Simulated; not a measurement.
# Structure of PBr₃

PBr₃, orthorhombic, space group Pnma (No. 62); a = 8.336 Å, b = 10.236 Å and c = 6.633 Å. Cell and atoms were relaxed with r²SCAN.

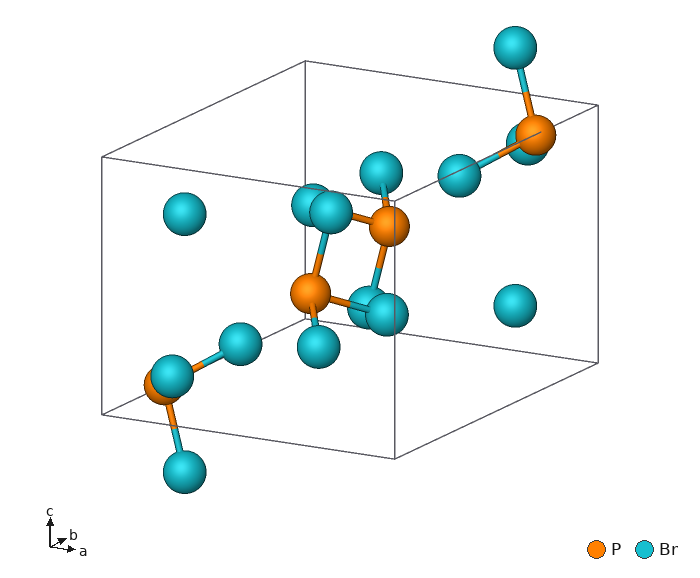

The frame is the conventional cell. Atoms beyond the cell are drawn where they complete the neighbours of those inside.

Around each P lie three Br, 2.24 Å away. Each Br is bound to one P. The bonds drawn end within small groups of atoms, which aren't bound to one another.

The conventional cell holds 4 formula units in 566.0 Å³, which makes a density of 3.18 g/cm³. The run says nothing on whether this crystal structure is the stable one.

Cost of the run (cell relaxation, r2SCAN, PBr3, 16 atoms, k-mesh 4×3×4, cutoff 500 eV): 86 s of wall time on 4 threads of Arm Neoverse V2, shared host.
